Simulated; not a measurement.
# H₄NNbO₃: single points with varied inputs, part 2 of 2

Gaussian basis; the settings change from run to run. Earlier steps stand in the parts before.

## (7) wPBEh/def2-TZVP

This run has coordinates scaled by 0.96, a grid of angular degree 11, a point charge of 1.00 e beside it, high accuracy.

File in.yaml:

```yaml
crystal:
  periodic: [false, false, false]
  atoms:
    - {symbol: N, position_ang: [-0.173424, 1.329418, -1.075274]}
    - {symbol: Nb, position_ang: [0.020696, -0.006291, -0.082636]}
    - {symbol: O, position_ang: [1.765868, -0.565156, -0.253675]}
    - {symbol: O, position_ang: [-1.184303, -1.281219, -0.638919]}
    - {symbol: O, position_ang: [-0.313651, 0.434655, 1.657997]}
    - {symbol: H, position_ang: [-0.267673, 2.054765, -1.707747]}
    - {symbol: H, position_ang: [2.193894, -1.192719, 0.265686]}
    - {symbol: H, position_ang: [-1.399355, -2.061800, -0.201709]}
    - {symbol: H, position_ang: [-0.557092, 1.243802, 2.019957]}
basis:
  gaussian: {orbitals: def2-TZVP, final_grid: {core_spheres: 5, valence_spheres: 4, degree: 11}, point_charges: [{charge: 1.00, position_ang: [5.727, -0.324, -0.844]}]}
hamiltonian: {xc: {name: wPBEh}}
accuracy: high
```

Launch:

```console
> dft run in.yaml --threads 4 --pin off --events-out ev --progress --plain --max-ram 10444MiB
```

The log of the run, cut to the lines that bear on the results:

```text
Functional definition: wPBEh
  name "wPBEh"
  cite "Heyd, Scuseria & Ernzerhof, J. Chem. Phys. 118, 8207 (2003) doi:10.1063/1.1564060"
  cite "Krukau, Vydrov, Izmaylov & Scuseria, J. Chem. Phys. 125, 224106 (2006) doi:10.1063/1.2404663"
  cite "Heyd & Scuseria, J. Chem. Phys. 120, 7274 (2004) doi:10.1063/1.1668634"
  cite "Ernzerhof & Perdew, J. Chem. Phys. 109, 3313 (1998) doi:10.1063/1.476928"
  cite "Perdew, Burke & Ernzerhof, Phys. Rev. Lett. 77, 3865 (1996) doi:10.1103/PhysRevLett.77.3865"
  parent pbe
[...]
3353 factors; integrals over basis functions are off by at most 3.1e-8 eV
114 factors; integrals over basis functions are off by at most 1.1e-9 eV
[...]
mean field -9246.83199468 eV, -339.8148080767 hartree, gradient 2.6e-8 eV, S^2 0.000000; 0 other end points of the search recorded, 0 dependent functions left out
reference -9246.83200328 eV, -339.8148083927 hartree; 24, 24 occupied and 164, 164 virtual orbitals, 3353 factors
Total energy: -9246.83200328 eV, -339.8148083927 hartree
```

It took 3.1 s on 4 threads of Intel Xeon 6975P-C, shared host; peak memory 0.97 GiB.

## (8) PBE0-DH/def2-mTZVPP

Set apart from the defaults: atoms shaken by 0.03 Å, the search for lower states set to off.

File in.yaml:

```yaml
crystal:
  periodic: [false, false, false]
  atoms:
    - {symbol: N, position_ang: [-0.204671, 1.403239, -1.105815]}
    - {symbol: Nb, position_ang: [0.025407, 0.007443, -0.075769]}
    - {symbol: O, position_ang: [1.818576, -0.589914, -0.197593]}
    - {symbol: O, position_ang: [-1.226431, -1.377959, -0.659959]}
    - {symbol: O, position_ang: [-0.328351, 0.420660, 1.697374]}
    - {symbol: H, position_ang: [-0.265159, 2.164346, -1.729038]}
    - {symbol: H, position_ang: [2.314107, -1.182258, 0.275211]}
    - {symbol: H, position_ang: [-1.416056, -2.122386, -0.149871]}
    - {symbol: H, position_ang: [-0.549195, 1.247425, 2.129097]}
basis:
  gaussian: {orbitals: def2-mTZVPP}
hamiltonian: {xc: {name: PBE0-DH}}
scf: {lower_state_search: off}
output: {forces: true}
```

Same command.

The log of the run, cut to the lines that bear on the results:

```text
Functional definition: PBE0-DH
  name "PBE0-DH"
  cite "Brémond & Adamo, J. Chem. Phys. 135, 024106 (2011) doi:10.1063/1.3604569"
  cite "Perdew, Burke & Ernzerhof, Phys. Rev. Lett. 77, 3865 (1996) doi:10.1103/PhysRevLett.77.3865"
[...]
1442 factors; integrals over basis functions are off by at most 1.1e-3 eV
[...]
mean field -9238.50724372 eV, -339.5088791218 hartree, gradient 7.5e-6 eV, S^2 0.000000; 0 other end points of the search recorded, 0 dependent functions left out
4 core orbitals not correlated: weight in the atoms' cores, before any rotation towards them, 1.000 or more for the frozen orbitals, at most 0.000 for the correlated occupied ones
reference -9238.50728581 eV, -339.5088806683 hartree; 20, 20 occupied and 125, 125 virtual orbitals, 1442 factors
second order -40.12981254 eV of doubles, -0.00000000 eV of singles
[...]
Total energy: -9243.52351237 eV, -339.6932235945 hartree
Atom 0 at    -0.204671     1.403239    -1.105815 Å, force     0.009958    -0.251089     0.298921 eV/Å
Atom 1 at     0.025407     0.007443    -0.075769 Å, force    -0.688792    -1.214214    -1.135791 eV/Å
Atom 2 at     1.818576    -0.589914    -0.197593 Å, force    -0.864663     1.956275    -1.877537 eV/Å
Atom 3 at    -1.226431    -1.377959    -0.659959 Å, force     0.627797     2.085052    -1.118558 eV/Å
Atom 4 at    -0.328351     0.420660     1.697374 Å, force    -0.350897     0.663450     1.683502 eV/Å
Atom 5 at    -0.265159     2.164346    -1.729038 Å, force    -0.029170     0.739416    -0.634027 eV/Å
Atom 6 at     2.314107    -1.182258     0.275211 Å, force     1.719224    -2.087880     1.695509 eV/Å
Atom 7 at    -1.416056    -2.122386    -0.149871 Å, force    -0.424999    -1.730868     1.172155 eV/Å
Atom 8 at    -0.549195     1.247425     2.129097 Å, force     0.001544    -0.160142    -0.084174 eV/Å
Dipole moment:     0.075354    -0.007134     0.479605 e Å
Checks for a lower state left out: starts, cluster_reference, orbital_swaps, neighbouring_geometries, increment
```

Run time: 3.9 s. Hardware: 4 threads of Intel Xeon 6975P-C, shared host.

Largest force 3.192 eV/Å, dipole 2.33 D.

## (9) LC-wPBE/def2-mTZVPP

Options: charge -1, multiplicity 2, relativity set to scalar.

File in.yaml:

```yaml
crystal:
  periodic: [false, false, false]
  atoms:
    - {symbol: N, position_ang: [-0.180650, 1.384811, -1.120077]}
    - {symbol: Nb, position_ang: [0.021558, -0.006553, -0.086079]}
    - {symbol: O, position_ang: [1.839446, -0.588704, -0.264245]}
    - {symbol: O, position_ang: [-1.233649, -1.334603, -0.665540]}
    - {symbol: O, position_ang: [-0.326720, 0.452765, 1.727080]}
    - {symbol: H, position_ang: [-0.278826, 2.140380, -1.778903]}
    - {symbol: H, position_ang: [2.285306, -1.242415, 0.276756]}
    - {symbol: H, position_ang: [-1.457661, -2.147708, -0.210114]}
    - {symbol: H, position_ang: [-0.580304, 1.295627, 2.104122]}
basis:
  gaussian: {orbitals: def2-mTZVPP}
total_charge: -1
magnetization: {spin_polarized: true, initial_magnetization: 1}
hamiltonian: {xc: {name: LC-wPBE}, pseudopotentials: {relativity: scalar}}
```

Launched as before.

The log of the run, cut to the lines that bear on the results:

```text
Functional definition: LC-wPBE
  name "LC-wPBE"
  cite "Vydrov & Scuseria, J. Chem. Phys. 125, 234109 (2006) doi:10.1063/1.2409292"
  cite "Heyd & Scuseria, J. Chem. Phys. 120, 7274 (2004) doi:10.1063/1.1668634"
  cite "Ernzerhof & Perdew, J. Chem. Phys. 109, 3313 (1998) doi:10.1063/1.476928"
  cite "Perdew, Burke & Ernzerhof, Phys. Rev. Lett. 77, 3865 (1996) doi:10.1103/PhysRevLett.77.3865"
  parent pbe
[...]
1144 factors; their error is unknown
509 factors; integrals over basis functions are off by at most 1.7e-5 eV
[...]
mean field -9253.61336842 eV, -340.0640189651 hartree, gradient 6.1e-6 eV, S^2 0.752741; 12 other end points of the search recorded, 0 dependent functions left out
reference -9253.61336844 eV, -340.0640189656 hartree; 25, 24 occupied and 124, 125 virtual orbitals, 1144 factors
Total energy: -9253.61336844 eV, -340.0640189656 hartree
Relativity: scalar
```

It took 9.5 s on 4 threads of Intel Xeon 6975P-C, shared host.

⟨S²⟩ 0.753.

## (10) PBEsol/cc-pVTZ-DK

Options: D3(BJ) with three-body dispersion, high accuracy.

in.yaml: that of step 9 with these lines changed.

```diff
@@ -13,5 +13,5 @@
 basis:
-  gaussian: {orbitals: def2-mTZVPP}
-total_charge: -1
-magnetization: {spin_polarized: true, initial_magnetization: 1}
-hamiltonian: {xc: {name: LC-wPBE}, pseudopotentials: {relativity: scalar}}
+  gaussian: {orbitals: cc-pVTZ-DK}
+hamiltonian: {xc: {name: PBEsol}, dispersion: d3bjatm}
+accuracy: high
+output: {forces: true}
```

Launched as before.

The log of the run, cut to the lines that bear on the results:

```text
Functional definition: PBEsol
  name "PBEsol"
  cite "Perdew et al., Phys. Rev. Lett. 100, 136406 (2008) doi:10.1103/PhysRevLett.100.136406"
  cite "Perdew, Burke & Ernzerhof, Phys. Rev. Lett. 77, 3865 (1996) doi:10.1103/PhysRevLett.77.3865"
  parent pbesol
[...]
4375 factors; integrals over basis functions are off by at most 1.7e-8 eV
[...]
mean field -111539.56246694 eV, -4099.0033164292 hartree, gradient 9.6e-8 eV, S^2 0.000000; 0 other end points of the search recorded, 0 dependent functions left out
[...]
reference -111539.56247482 eV, -4099.0033167186 hartree; 38, 38 occupied and 215, 215 virtual orbitals, 4375 factors
Total energy: -111539.63612540 eV, -4099.0060233278 hartree
Relativity: scalar
Atom 0 at    -0.180650     1.384811    -1.120077 Å, force    -0.006726     0.042122    -0.021838 eV/Å
Atom 1 at     0.021558    -0.006553    -0.086079 Å, force     0.063023    -0.471906     0.388817 eV/Å
Atom 2 at     1.839446    -0.588704    -0.264245 Å, force    -0.155779     0.449175    -0.413938 eV/Å
Atom 3 at    -1.233649    -1.334603    -0.665540 Å, force     0.034472     0.493929    -0.390663 eV/Å
Atom 4 at    -0.326720     0.452765     1.727080 Å, force     0.145705    -0.532893    -0.125527 eV/Å
Atom 5 at    -0.278826     2.140380    -1.778903 Å, force    -0.050993     0.388263    -0.332759 eV/Å
Atom 6 at     2.285306    -1.242415     0.276756 Å, force     0.231119    -0.423527     0.363080 eV/Å
Atom 7 at    -1.457661    -2.147708    -0.210114 Å, force    -0.098164    -0.502059     0.321612 eV/Å
Atom 8 at    -0.580304     1.295627     2.104122 Å, force    -0.162657     0.556897     0.211215 eV/Å
Dipole moment:    -0.019439    -0.150933     0.415590 e Å
```

Run time: 17 s. Hardware: 4 threads of Intel Xeon 6975P-C, shared host; peak memory 1.7 GiB.

Largest force 0.631 eV/Å, dipole 2.13 D.

## (11) All runs side by side

| level | charge | multiplicity | geometry | functions | energy (eV) | time |
| --- | --- | --- | --- | --- | --- | --- |
| r2SCAN50/def2-SVP | 0 | 1 | relaxed | 107 | -9237.087 | 1.6 s |
| r2SCAN50/x2c-TZVPPall | 0 | 1 | relaxed | 259 | -111636.550 | 4.9 s |
| rPW86-PBE/STO-3G | -1 | 2 | relaxed | 51 | -108794.397 | 8.5 s |
| PBE-QIDH/ANO-RCC-VTZP | 0 | 1 | relaxed | 244 | -111613.434 | 10 s |
| B3LYP5/def2-mTZVPP | 0 | 3 | relaxed | 149 | -9245.931 | 8 s |
| wPBEh/def2-TZVP | 0 | 1 | scaled, point charge | 188 | -9246.832 | 3.1 s |
| PBE0-DH/def2-mTZVPP | 0 | 1 | shaken | 149 | -9243.524 | 3.9 s |
| LC-wPBE/def2-mTZVPP | -1 | 2 | relaxed | 149 | -9253.613 | 9.5 s |
| PBEsol/cc-pVTZ-DK | 0 | 1 | relaxed | 253 | -111539.636 | 17 s |

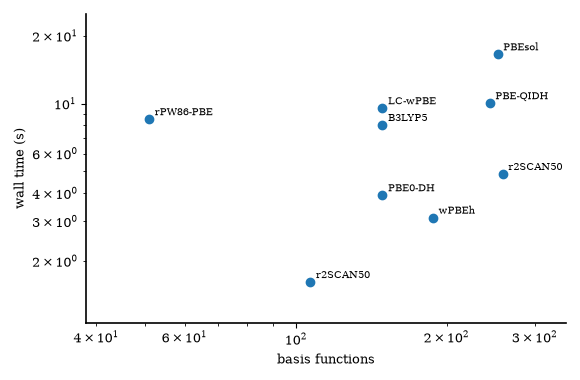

Wall time against the number of basis functions (shared host).

## (12) Outcome

This closing draws on all 2 parts.

| quantity | value |
| --- | --- |
| runs | 9 |
| quickest | r2SCAN50/def2-SVP, 1.6 s |
| slowest | PBEsol/cc-pVTZ-DK, 17 s |
| spread of total energies, same state and geometry | 102399.5 eV |
| dipole, same state and geometry | 2.13 to 2.29 D |

PBEsol/cc-pVTZ-DK took 10 times as long as r2SCAN50/def2-SVP. The jobs differ in tasks and options as well as level. The totals spread over 102399 eV; they can't be compared across methods or bases. Some of these runs are scalar-relativistic and others not, which shifts the totals of all-electron atoms past neon by eV; core potentials, where a basis has them, take the core out of the total altogether. At the PBE0-D4/def2-TZVP geometry and in the same state, runs without warnings or point charges leave forces up to 1.05 eV/Å (r2SCAN50/def2-SVP), against 3.2 eV/Å where the atoms were moved. At that geometry and state the dipole changes by 8 % between the lowest and highest value.
